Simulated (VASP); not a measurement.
# Band structure of BaZrO₃

BaZrO₃ in the cubic space group Pm3̄m, with a = 4.214 Å. These bands were taken from an r²SCAN calculation by VASP (6 × 6 × 6 k-points). Zero is the top of the valence band.

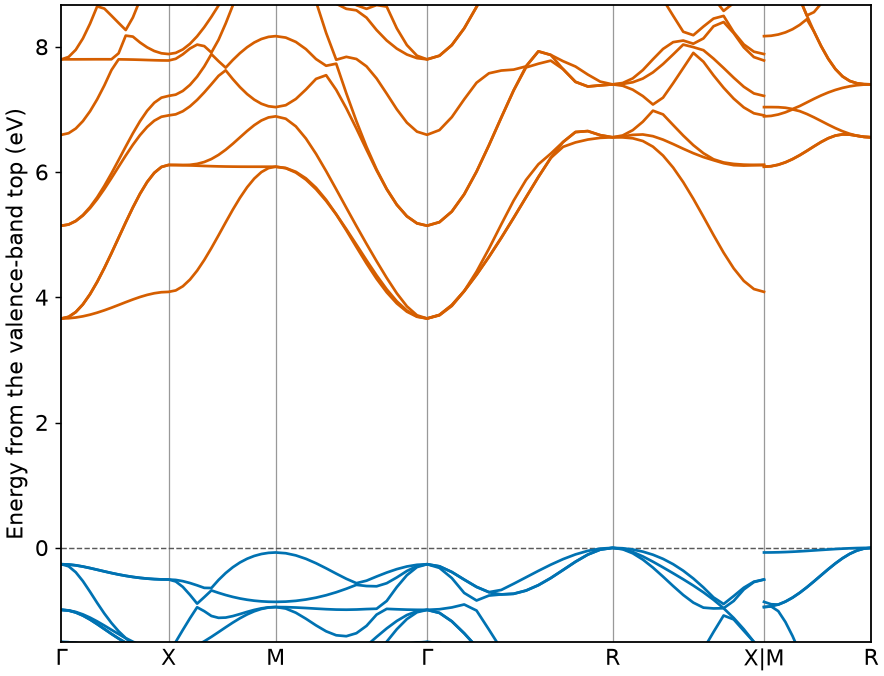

On the lines shown, the highest filled state is at R, the lowest empty one at Γ. That makes an indirect gap of 3.66 eV. Vertical transitions start at 3.92 eV, at Γ. The run leaves out spin–orbit coupling, which splits some of these bands by up to a few tenths of an eV.

Cost of the run (VASP, SCF and bands, r2SCAN, BaZrO3, 5 atoms, k-mesh 6×6×6, cutoff 520 eV): 42 s of wall time on 4 MPI ranks of Intel Xeon 6975P-C (Granite Rapids), shared host.
